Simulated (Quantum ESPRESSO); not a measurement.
# Structure of LiCr₄InS₈

LiCr₄InS₈ in the cubic space group F4̄3m, with a = 10.176 Å. The picture shows the structure after relaxing cell and atoms with PBEsol+U in Quantum ESPRESSO.

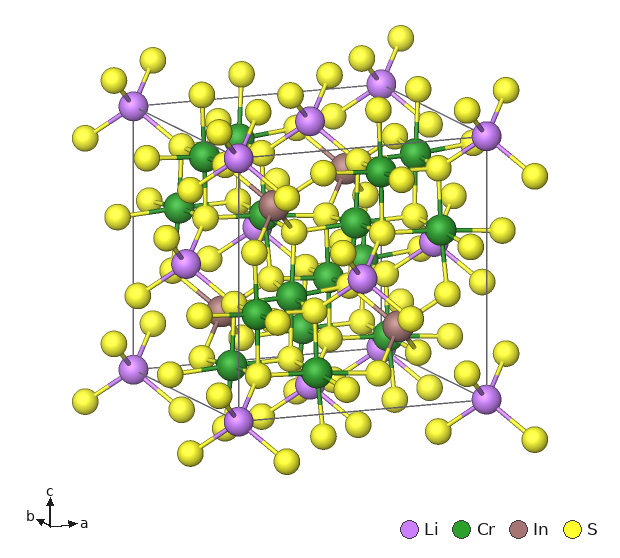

The frame is the conventional cell. Atoms beyond the cell are drawn where they complete the neighbours of those inside.

**How many S atoms surround each Li, and how are they arranged?** Four S, at the corners of a regular tetrahedron, 2.41 Å away.

**By how many S atoms is Cr surrounded, and in which shape?** Six S, at the corners of a distorted octahedron, 2.39–2.46 Å away.

**By how many S atoms is In surrounded, and in which shape?** Four S, at the corners of a regular tetrahedron, 2.45 Å away.

The run (Quantum ESPRESSO's pw.x, cell relaxation, PBEsol+U, spin-polarised, LiCr4InS8, 14 atoms, k-mesh 4×4×4, cutoff 612.3 eV) took 26 min on 4 MPI ranks of Arm Neoverse V1, shared host.

[This study's Quantum ESPRESSO runs used version 7.5.]
